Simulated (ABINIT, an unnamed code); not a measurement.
# Mg: phonons from ABINIT and the unnamed code

Magnesium (Mg, space group P6₃/mmc, No. 194), a = 3.208 Å and c = 5.162 Å. All runs use PBE.

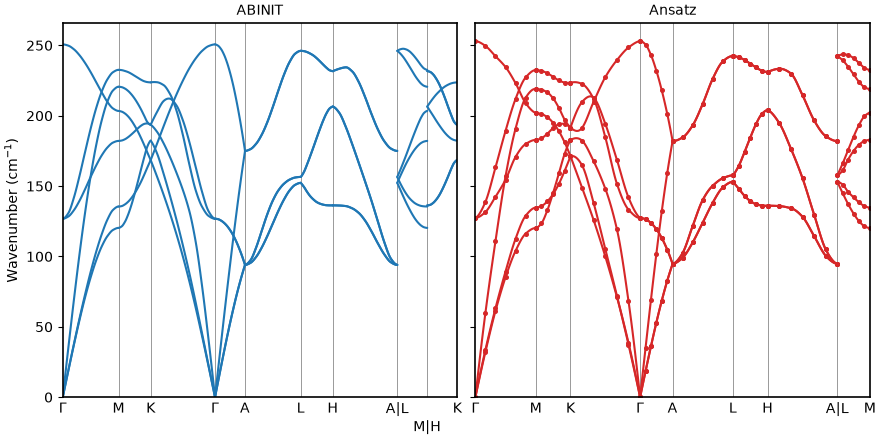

| branch at A | ABINIT (cm⁻¹) | unnamed code (cm⁻¹) |
| --- | --- | --- |
| 1 | 94.0 | 94.7 |
| 2 | 94.0 | 94.7 |
| 3 | 94.0 | 94.7 |
| 4 | 94.0 | 94.7 |
| 5 | 175 | 182 |
| 6 | 175 | 182 |

The largest difference at the labelled points that lie on all the meshes is 7.0 cm⁻¹, at A between ABINIT and the unnamed code: 2.8 % of the highest frequency. Besides the program, at least the pseudopotentials, the smearing, the cutoffs, the k-point meshes and the mesh or supercell behind the force constants differ between the runs. At points that aren't on all the meshes interpolation adds differences of its own.

Values given without a source come from calculations.

Wall times in the study that this comes from, which may hold more runs than are used here (PBE, Mg, 2 atoms), on shared hosts:

| program | run | k-mesh | cutoff | q-mesh | dense mesh | hardware | wall time |
| --- | --- | --- | --- | --- | --- | --- | --- |
| unnamed code | DFPT phonons and electron-phonon coupling | 21×21×12 | 420 eV | 7×7×4 | 36×36×20 | 1 × NVIDIA GB200 with 16 threads of Arm Neoverse V2 | 3.3 min |

Each time is that of one step. Some steps read the files of earlier runs, which need not all be listed here.
